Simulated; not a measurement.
# YbNi2B2C (I4/mmm): the equilibrium volume

At what volume is YbNi2B2C (I4/mmm) free of pressure?

Program: an electronic-structure code. Level of theory: DFT r²SCAN, scalar-relativistic, plane waves, PAW. These are calculated values, not measurements.

14 further runs of the same task are left out: 9 that didn't finish, 5 set aside as unsound or not needed. Runs told in other sessions of the task aren't counted.

## (1) The structure to begin with

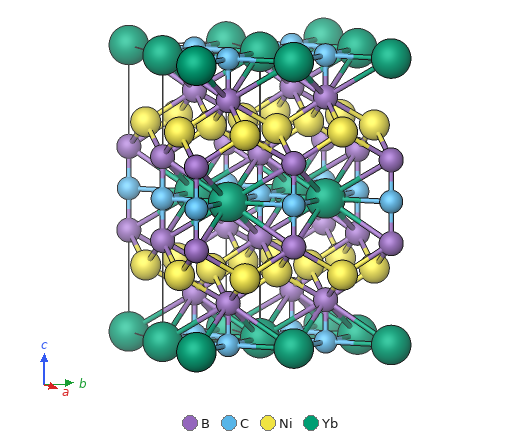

The starting structure, seen slightly off an axis (boron purple, carbon blue, nickel yellow, ytterbium teal). 2×2×1 cells are drawn. Atoms on the faces are drawn again on the opposite ones. The cell drawn here is the conventional one.

Coordinates:

```
CELL_PARAMETERS angstrom
-1.79865 1.79865 5.02586
1.79865 -1.79865 5.02586
1.79865 1.79865 -5.02586
ATOMIC_POSITIONS crystal
B 0.35398 0.35398 0.00000
B 0.64602 0.64602 0.00000
C 0.50000 0.50000 0.00000
Ni 0.75000 0.25000 0.50000
Ni 0.25000 0.75000 0.50000
Yb 0.00000 0.00000 0.00000
```

Starting moments: Ni 0.80 μB.

## (2) At the starting volume (r²SCAN, 8×8×8 mesh)

The input, input.yaml:

```yaml
crystal:
  lattice:
    - [-1.79864998, 1.79864998, 5.02586446]
    - [1.79864998, -1.79864998, 5.02586446]
    - [1.79864998, 1.79864998, -5.02586446]
  atoms:
    - { symbol: B, position: [0.353978, 0.353978, 0.0] }
    - { symbol: B, position: [0.646022, 0.646022, 0.0] }
    - { symbol: C, position: [0.5, 0.5, 0.0] }
    - { symbol: Ni, position: [0.75, 0.25, 0.5], spin: 0.8 }
    - { symbol: Ni, position: [0.25, 0.75, 0.5], spin: 0.8 }
    - { symbol: Yb, position: [0.0, 0.0, 0.0] }
basis:
  ecutwfc: 500
kpoints:
  mp_grid: { grid: [8, 8, 8] }
hamiltonian:
  xc: r2scan
scf:
  occupations: { method: gaussian, width: 0.1 }
  lower_state_search: "off"
output:
  forces: true
  stress: true
  eigenvalues: true
  populations: true
  hubbard: { sites: [{ species: Yb, l: f }] }
magnetization:
  spin_polarized: true
```

Launch:

```console
> dft run input.yaml --threads 8 --pin off --max-ram 14336MiB --backend cpu --events-out ev --progress --plain --runs-dir out
```

Standard output:

```text
Warning: RAYON_NUM_THREADS=8 ignored (pool sized by the plan → 8); use --threads N
basis.fft_grid_basis auto: the FFT boxes are laid along the combinations [[1, 0, 1], [0, 1, 1], [0, 0, 1]] of the cell's own vectors, 3.597, 3.597 and 5.633 Å long. The dense box has 27×27×45 points. Along the cell's own vectors, as sized, it would have 45×45×45, 2.78 times as many. Of the 16 symmetry operations that the crystal satisfies within crystal.symmetry.tolerance (time reversal apart; of a slab, those that keep its plane) the dense box along the cell's own vectors carries 16, and the one as laid loses 12 of those. basis.fft_grid_basis: typed keeps the cell's own vectors: state it where this run's energies or levels are differenced outside the engine with another run's, or held beside a run that keeps those vectors.
Yb: projections on atomic orbitals take those of the free atom [Kr 4d10] 4f14 5s2 5p6 5d0 6s2, of charge +0.00 (hamiltonian.pseudopotentials.projection_atoms); the dataset's partial waves leave at most 1.5e-4 of an orbital's norm unspanned inside its sphere
Engine: dft, aarch64-unknown-linux-gnu
Pseudopotentials: kind: paw
Pseudopotential: B, paw, valence charge 3, recommended cutoff 500 eV (meta_gga), B.paw
Pseudopotential: C, paw, valence charge 4, recommended cutoff 500 eV (meta_gga), C.paw
Pseudopotential: Ni, paw, valence charge 18, recommended cutoff 500 eV (meta_gga), Ni.paw
Pseudopotential: Yb, paw, valence charge 24, recommended cutoff 500 eV (meta_gga), Yb.paw
Functional definition: r2SCAN
  parameter k0 = 0.174
  parameter k1 = 0.065
  parameter a1 = 4.9479
  exchange = r2scan_x(k0 = k0, k1 = k1, a1 = a1)
  correlation = r2scan_c
Crystal: 6 atoms, lattice volume = 65.038 Å³
Basis set: ecut = 500 eV, 1663 PW (Γ), FFT grids on a1+a3, a2+a3, a3, exchange–correlation on 108×108×180 points (64 copies of the dense FFT grid, shifted against one another)
Bands: 43, of which v1, the nominal top of the filled ones, is band 35 counted from 1 (34 counted from 0)
Symmetry: 16 space group operations
Space group: I4/mmm (ITA 139), of the structure as read, at distance tolerance 4.0e-5 Å
Magnetic group: BNS 139.531 (UNI 1191), of the structure as read, at distance tolerance 4.0e-5 Å
k-points: 59 of 512
Non-local potential: B, projectors of the file, l = 0: 2, l = 1: 2, l = 2: 1
Non-local potential: C, projectors of the file, l = 0: 2, l = 1: 2, l = 2: 1
Non-local potential: Ni, projectors of the file, l = 0: 3, l = 1: 2, l = 2: 3, l = 3: 1
Non-local potential: Yb, projectors of the file, l = 0: 3, l = 1: 2, l = 2: 2, l = 3: 3
PAW form: soft (Blöchl's): semilocal exchange-correlation on the pseudo side does not see the compensation charge
PAW frozen core: B, regenerated for the run's functional (the file was generated under x = pbe(κ = 0.804, μ = 0.2195149727645171), c = pbe(β = 0.06672455060314922))
PAW frozen core: C, regenerated for the run's functional (the file was generated under x = pbe(κ = 0.804, μ = 0.2195149727645171), c = pbe(β = 0.06672455060314922))
PAW frozen core: Ni, regenerated for the run's functional (the file was generated under x = pbe(κ = 0.804, μ = 0.2195149727645171), c = pbe(β = 0.06672455060314922))
PAW frozen core: Yb, regenerated for the run's functional (the file was generated under x = pbe(κ = 0.804, μ = 0.2195149727645171), c = pbe(β = 0.06672455060314922))
PAW one-centre angular grid: B, 302 points (default); XC on 160 Gauss nodes
PAW one-centre angular grid: C, 302 points (default); XC on 239 of its mesh's 2573 points in the sphere
PAW one-centre angular grid: Ni, 590 points (default); XC on 160 Gauss nodes
PAW one-centre angular grid: Yb, 2702 points (default); XC on 160 Gauss nodes
Initial density: superposition of atomic densities (chi_scale 0.1, normalization cell, long waves kept (reshape's long-wave potential 0.05 eV rms))
Starting moments: Σ|m| = 1.6 μB on 2 of 6 sites
Initial wavefunctions: pseudopotential atomic-orbital guess
Functional: x = r2scan, c = r2scan; τ floored in thin density (d = 2e-4 eV/Å³)
SCF iter   1: F=-25827.910120 eV  HF=-26071.101329 eV  |F-HF|=2.43e2  |Δ(HF+E_count)|=         —  Δρ=2.90e-1 (↑2.45e-1 ↓2.90e-1)  dr2=2.11e2  dr2_τ=3.69e-1  dr2_m=1.68e0  M=0.177 μB ∫|m|=0.301 μB  β_m=0.30  ethr=3.10e-3  ⟨swp⟩=6.2  Hψ=23193  notcnv=0  defer=2
preconditioner: auto → Kerker (q_TF=auto, 2.762 Å⁻¹)  [metal: Δε(μ)=0.001 eV  Ē_g=10.293 eV  σ=0.100 eV  W_gap=0.00  n_scr=24 (ndim 8)  ℏωp=33.2 eV  f_vac=0.000  D(μ)=44.22/eV (n_scr^D=1484)]
spin=Collinear: Kerker preconditioning applied to the charge; magnetization (m = ρ↑ − ρ↓) channel mixes plain (no charge-response kernel on spin).
SCF iter   2: F=-25979.407023 eV  HF=-26096.017228 eV  |F-HF|=1.17e2  |Δ(HF+E_count)|=    2.49e1  Δρ=1.78e-1 (↑1.78e-1 ↓1.49e-1)  dr2=4.91e1  dr2_τ=1.91e-1  dr2_m=4.01e-1  M=0.258 μB ∫|m|=0.668 μB  β_m=0.30  ethr=3.10e-3  ⟨swp⟩=5.2  Hψ=16892  notcnv=0  defer=154  κ⁻¹=1.0e0(r=1)
SCF iter   3: F=-26046.690313 eV  HF=-26068.651999 eV  |F-HF|=2.20e1  |Δ(HF+E_count)|=    2.74e1  Δρ=8.75e-2 (↑8.11e-2 ↓8.75e-2)  dr2=1.19e1  dr2_τ=1.13e-1  dr2_m=3.14e-1  M=0.239 μB ∫|m|=0.474 μB  β_m=0.30  ethr=3.10e-3  ⟨swp⟩=4.6  Hψ=16799  notcnv=0  defer=321  κ⁻¹=2.5e-2(r=2)
SCF iter   4: F=-26056.535594 eV  HF=-26065.146367 eV  |F-HF|=8.61e0  |Δ(HF+E_count)|=    3.51e0  Δρ=6.45e-2 (↑6.45e-2 ↓6.32e-2)  dr2=6.89e0  dr2_τ=3.55e-2  dr2_m=2.08e-1  M=0.186 μB ∫|m|=0.423 μB  β_m=0.30  ethr=3.10e-3  ⟨swp⟩=3.2  Hψ=11100  notcnv=0  defer=317  κ⁻¹=4.6e-4(r=3)
SCF iter   5: F=-25558.493384 eV  HF=-26077.955299 eV  |F-HF|=5.19e2  |Δ(HF+E_count)|=    1.28e1  Δρ=3.86e-1 (↑3.76e-1 ↓3.86e-1)  dr2=3.93e2  dr2_τ=1.12e-1  dr2_m=3.17e-1  M=0.050 μB ∫|m|=0.163 μB  β_m=0.30  ethr=3.10e-3  ⟨swp⟩=5.7  Hψ=13499  notcnv=0  defer=317  κ⁻¹=5.4e-5(r=4)
SCF iter   6: F=-26063.759362 eV  HF=-26063.556394 eV  |F-HF|=2.03e-1  |Δ(HF+E_count)|=    1.44e1  Δρ=1.36e-2 (↑1.22e-2 ↓1.36e-2)  dr2=2.23e-1  dr2_τ=1.85e0  dr2_m=5.22e-2  M=0.165 μB ∫|m|=0.318 μB  β_m=0.30  ethr=3.10e-3  ⟨swp⟩=4.7  Hψ=14284  notcnv=0  defer=110  κ⁻¹=7.2e-6(r=5)
SCF iter   7: F=-26062.998071 eV  HF=-26064.358831 eV  |F-HF|=1.36e0  |Δ(HF+E_count)|=   8.02e-1  Δρ=3.32e-2 (↑3.32e-2 ↓2.65e-2)  dr2=1.93e0  dr2_τ=1.44e-3  dr2_m=4.72e-2  M=0.110 μB ∫|m|=0.273 μB  β_m=0.30  ethr=3.19e-4  ⟨swp⟩=3.0  Hψ=10941  notcnv=0  defer=293  κ⁻¹=3.4e-6(r=6)
SCF iter   8: F=-26041.453126 eV  HF=-26064.668278 eV  |F-HF|=2.32e1  |Δ(HF+E_count)|=   3.09e-1  Δρ=8.26e-2 (↑7.83e-2 ↓8.26e-2)  dr2=1.74e1  dr2_τ=6.08e-3  dr2_m=5.42e-2  M=0.051 μB ∫|m|=0.217 μB  β_m=0.37  ethr=3.19e-4  ⟨swp⟩=3.9  Hψ=12256  notcnv=0  defer=295
Mixer restart at iter 8: flushing history
spin-set hold released at iteration 8 (site moments contracting): the magnetisation degrees of freedom join the quasi-Newton model from the next iteration; the mixer history was flushed
SCF iter   9: F=-26044.821823 eV  HF=-26068.642320 eV  |F-HF|=2.38e1  |Δ(HF+E_count)|=    3.97e0  Δρ=8.35e-2 (↑8.35e-2 ↓7.40e-2)  dr2=1.34e1  dr2_τ=2.24e-2  dr2_m=2.30e-2  M=0.047 μB ∫|m|=0.208 μB  β_m=0.39  ethr=3.19e-4  ⟨swp⟩=4.8  Hψ=17943  notcnv=0  defer=241  κ⁻¹=1.0e0(r=1)
[... 35 lines left out ...]
SCF iter  45: F=-26064.173336 eV  HF=-26064.173336 eV  |F-HF|=1.91e-7  |Δ(HF+E_count)|=   5.98e-8  Δρ=1.21e-5 (↑8.19e-6 ↓1.21e-5)  dr2=2.73e-7  dr2_τ=1.00e-10  dr2_m=3.94e-9  M=-0.001 μB ∫|m|=0.001 μB  β_m=1.20  ethr=1.43e-10  ⟨swp⟩=1.9  Hψ=5626  notcnv=0  κ⁻¹=9.7e-7(r=8)
SCF iter  46: F=-26064.173332 eV  HF=-26064.173336 eV  |F-HF|=4.54e-6  |Δ(HF+E_count)|=   2.70e-7  Δρ=3.87e-5 (↑3.64e-5 ↓3.87e-5)  dr2=3.81e-6  dr2_τ=1.08e-9  dr2_m=1.08e-9  M=-0.001 μB ∫|m|=0.001 μB  β_m=1.20  ethr=1.43e-10  ⟨swp⟩=2.4  Hψ=7919  notcnv=0  κ⁻¹=1.2e-6(r=8)
SCF iter  47: F=-26064.173335 eV  HF=-26064.173336 eV  |F-HF|=1.17e-6  |Δ(HF+E_count)|=   8.37e-8  Δρ=1.95e-5 (↑1.86e-5 ↓1.95e-5)  dr2=9.77e-7  dr2_τ=2.49e-10  dr2_m=4.31e-10  M=-0.000 μB ∫|m|=0.001 μB  β_m=1.20  ethr=1.43e-10  ⟨swp⟩=2.0  Hψ=7189  notcnv=0  κ⁻¹=3.4e-6(r=8)
iter 48 did not close the SCF: its close was put off for a magnetic moment that had not settled (scf_convergence_deferred on its scf_iter line)
SCF iter  48: F=-26064.173336 eV  HF=-26064.173336 eV  |F-HF|=4.30e-9  |Δ(HF+E_count)|=   3.67e-8  Δρ=1.46e-6 (↑9.28e-7 ↓1.46e-6)  dr2=1.16e-9  dr2_τ=1.09e-11  dr2_m=3.61e-10  M=-0.000 μB ∫|m|=0.000 μB  β_m=1.20  ethr=1.43e-10  ⟨swp⟩=3.1  Hψ=18294  notcnv=0  κ⁻¹=9.2e-7(r=8)
iter 49 did not close the SCF: its close was put off for a magnetic moment that had not settled (scf_convergence_deferred on its scf_iter line)
SCF iter  49: F=-26064.173336 eV  HF=-26064.173336 eV  |F-HF|=4.23e-9  |Δ(HF+E_count)|=   1.24e-9  Δρ=1.67e-6 (↑1.67e-6 ↓1.04e-6)  dr2=2.55e-9  dr2_τ=8.48e-12  dr2_m=3.48e-10  M=-0.000 μB ∫|m|=0.000 μB  β_m=1.20  ethr=1.66e-12  ⟨swp⟩=2.0  Hψ=15252  notcnv=0  κ⁻¹=1.0e-6(r=8)
iter 50 did not close the SCF: its close was put off for a magnetic moment that had not settled (scf_convergence_deferred on its scf_iter line)
SCF iter  50: F=-26064.173336 eV  HF=-26064.173336 eV  |F-HF|=1.53e-9  |Δ(HF+E_count)|=   8.68e-9  Δρ=7.29e-7 (↑7.07e-7 ↓7.29e-7)  dr2=5.87e-10  dr2_τ=1.95e-12  dr2_m=1.50e-10  M=-0.000 μB ∫|m|=0.000 μB  β_m=1.20  ethr=1.66e-12  ⟨swp⟩=2.8  Hψ=18189  notcnv=0  κ⁻¹=3.5e-7(r=8)
SCF iter  51: F=-26064.173336 eV  HF=-26064.173336 eV  |F-HF|=3.24e-9  |Δ(HF+E_count)|=   3.54e-9  Δρ=1.33e-6 (↑1.33e-6 ↓1.13e-6)  dr2=3.56e-9  dr2_τ=1.59e-12  dr2_m=3.24e-11  M=-0.000 μB ∫|m|=0.000 μB  ethr=1.00e-12  ⟨swp⟩=2.0  Hψ=18581  notcnv=0
WARN: the starting moments were not kept: the SCF closed with an absolute magnetisation of 8.5e-5 μB, where they sum to 1.6 μB in size (2 sites). That is at most 0.1 of that sum. Measured as dr2_m measures the in/out step, that magnetisation stands 6.5e-9 eV from none, at or under the dr2_threshold of 1.0e-7 eV: it is no larger than a step whose dr2_m would equal this threshold. The system may hold no moment; this SCF shows only that its start led to no more than that. To try another start: raise the starting moments (crystal.atoms[].spin, magnetization.per_species, magnetization.initial_magnetization, or on a non-collinear deck that types none of these the spinor_matrix: blocks that start its atoms; where the total moment is fixed, keep their sum and leave initial_magnetization as it is; typed ones take the place of any that the run laid by itself, positive ones on a crystal's lanthanoids without a Hubbard term where scf.initial_density.shell_occupations: [] is typed) or, if the notice of its spin-set hold's release reads "site moments contracting" or "site moments show no strong build", lengthen the hold (scf.mixing.spin_hold: { on: { confirm: 4 } }). Each may lead to a state that holds a moment. A second SCF, from the converged charge density, with the starting moments and any scf.initial_density.shell_occupations laid on it anew, would have followed, and was not run: the deck does not ask for one (magnetization.retry_lost_moments is false, the default). To let it run, set magnetization.retry_lost_moments: true and run the deck again, where that key's refused combinations let it; where memory then withholds it, that run's warning says so.
SCF 1 converged in 51 iterations: F = -26064.173336 eV  dr2 = 3.56e-9
this state was not tested for a lower state beside it, because the mixer in use, unlike msr1, does not test its closes by its own steps (another_mixer; see scf.mixing.algorithm and scf.lower_state_search)
SCF converged after 51 iterations
Magnetization: -0.0001 μB (35.0000 up, 35.0000 down)
Absolute magnetization: 0.0001 μB (∫|ρ↑−ρ↓|, with the PAW one-centre terms)
Spin contamination: 0.0000 ħ² per cell (⟨S²⟩ above its minimum at these occupations)
Per-site moments (μB) at R_I (Å): [(4.4523501019764626e-8, 0.605456593646949), (4.452350104673348e-8, 0.605456593646949), (2.0088436765958836e-6, 0.605456593646949), (-3.0876394460440176e-5, 0.858108908485864), (-3.087639446053662e-5, 0.858108908485864), (-6.041822882274325e-6, 1.0492660182172149)]
Free energy (F): -26064.173336 eV
Harris-Foulkes:  -26064.173336 eV  (|F-HF|=3.24e-9)
Internal energy: -26064.159582 eV  (E = F + TS)
E sigma→0 (E₀):  -26064.166459 eV
Entropy (-TS):   -0.013754 eV (-2.292 meV/atom)
Fermi energy:    15.294176 eV
--- Per-component energies (eV) ---
  E_band       = -547.097169
  E_kinetic    = 1116.928984
  E_local      = -13728.043002  (includes V_loc(G=0)·N_el)
  E_nonlocal   = 1858.859790
  E_hartree    = 5892.578974
  E_xc         = -433.677989
  E_vxc        = -618.728690  (∫ρ·V_xc dr)
  E_paw        = -10904.550325  (= ΣΔE_a)
  E_vpaw       = -1000.840867  (= ΣTr[D̂ρ^β])
  E_aug_tail   = 0.000457  (compensation charges beyond the density's cutoff)
  E_vtau       = 39.565846  (kinetic-family band-sum trace: ∫τ·v_τ [+ j·A + Jᵃ·Aᵃ] dr)
  E_ewald      = -9866.443883
  E_core_change = 0.187411  (= ΣΔE_core)
  E_smearing   = -0.013754  (= −TS)
  E_closure    = 0.000000  (closes the sum)
  Σ components = -26064.173336   (vs F -26064.173336, Δ=0.00e0)
--- Forces (eV/Å), atoms counted from 1 ---
  atom   1  B      0.00000000    -0.00000000    -0.32434358
  atom   2  B     -0.00000000    -0.00000000     0.32434358
  atom   3  C      0.00000000     0.00000000     0.00000000
  atom   4  Ni     0.00000000    -0.00000000     0.00000000
  atom   5  Ni    -0.00000000     0.00000000     0.00000000
  atom   6  Yb     0.00000000     0.00000000     0.00000000
  max |Σ_I F_I| component: 1.11e-16 eV/Å
--- Stress (GPa, compression-positive) ---
       -6.738598       0.000000       0.000000
        0.000000      -6.738598      -0.000000
        0.000000       0.000000       1.910928
  P = ⅓ Tr σ = -3.8554 GPa (-38.554 kbar)
--- Band table (eV; the first three rows and the last of 118) ---
  k-point 0 ↑: bands = ["-91.8859", "-91.8680", "-50.9049", "-50.9049", "-50.8166", "-50.8166", "-50.6808", "-50.6615", "-37.5260", "-9.2699", "-9.1150", "-9.1150", "0.8247", "6.1318", "6.2300", "9.9269", "10.8413", "10.8413", "11.7234", "12.8143", "12.8697", "12.8697", "13.4530", "13.8401", "13.8401", "13.9851", "14.6638", "14.6638", "14.7146", "14.8675", "14.8893", "14.9739", "14.9750", "14.9750", "15.4692", "15.4692", "16.2622", "16.3496", "20.3799", "21.1327", "21.1345", "21.7177", "22.7494"]
  k-point 1 ↑: bands = ["-91.8846", "-91.8693", "-50.9065", "-50.8908", "-50.8312", "-50.8154", "-50.6794", "-50.6629", "-37.5233", "-9.2595", "-9.1685", "-9.1502", "1.0959", "6.1132", "6.5191", "10.0766", "10.3391", "10.8401", "11.8718", "12.3105", "12.7595", "12.8045", "13.4252", "13.6336", "13.6383", "13.8834", "13.9088", "14.3484", "14.8995", "14.9100", "14.9504", "14.9686", "14.9723", "15.1087", "15.1828", "15.2487", "16.3986", "17.6145", "20.8470", "20.9449", "21.1131", "22.2851", "22.4238"]
  k-point 2 ↑: bands = ["-91.8814", "-91.8724", "-50.9104", "-50.8664", "-50.8566", "-50.8124", "-50.6759", "-50.6663", "-37.5168", "-9.2706", "-9.2356", "-9.2347", "1.5692", "6.1341", "7.2362", "9.7972", "10.4999", "10.8431", "11.0471", "12.0921", "12.4969", "12.5518", "13.1507", "13.4885", "13.6332", "13.7056", "13.7101", "13.7625", "14.8820", "14.9057", "14.9198", "14.9681", "14.9796", "14.9853", "15.0004", "15.3719", "15.9410", "19.9137", "19.9473", "21.0505", "21.1999", "21.4315", "21.6460"]
  k-point 58 ↓: bands = ["-91.8859", "-91.8680", "-50.9050", "-50.9050", "-50.8167", "-50.8167", "-50.6809", "-50.6615", "-37.5258", "-9.2844", "-9.1147", "-9.1147", "1.0960", "4.3881", "8.9745", "9.2416", "11.3515", "11.3515", "11.5661", "11.5661", "11.7282", "13.1520", "13.5307", "13.7363", "13.9353", "13.9353", "13.9860", "14.7145", "14.8504", "14.8504", "14.8746", "14.8834", "14.9171", "15.1358", "15.1358", "16.9453", "18.0603", "18.0603", "18.7887", "18.7887", "20.1672", "20.3906", "21.0694"]
--- Löwdin populations: 6 sites ---
  site symbol       q [e]    m [muB]
     0      B      3.5164     0.0000
     1      B      3.5164     0.0000
     2      C      4.3574     0.0000
     3     Ni     17.2968    -0.0000
     4     Ni     17.2968    -0.0000
     5     Yb     23.7493    -0.0000
  spilling = 0.003812 (of n_electrons = 70.000000)
--- Occupation matrices: 1 shell (Löwdin-built; ε = 2.00e-2, provisional) ---
  Yb5 f_4F: site group D4h (4/mmm)
  Yb5 f_4F up     Tr n = 6.8247  λ = 0.952 0.952 0.976 0.977 0.989 0.990 0.990  [2× xz2 0.29 Eu(1.00) | 5× z3 0.20 Eu(0.40)]
  Yb5 f_4F dn     Tr n = 6.8247  λ = 0.952 0.952 0.976 0.977 0.989 0.990 0.990  [2× xz2 0.29 Eu(1.00) | 5× z3 0.20 Eu(0.40)]
  Tr n, λ and their labels are of the run-group-symmetrised matrices; stabiliser: 32 of 32 elements of G0×{1,Θ} (closed), max defect 7.4e-6 at τ = 4.2e-3
```

It took 26 s on 8 threads of Arm Neoverse V2, shared host; peak memory 0.84 GiB.

Result: volume 10.840 Å³/atom, pressure -3.86 GPa, a metal on this mesh, no moment left.

[end of part 1 of 2]
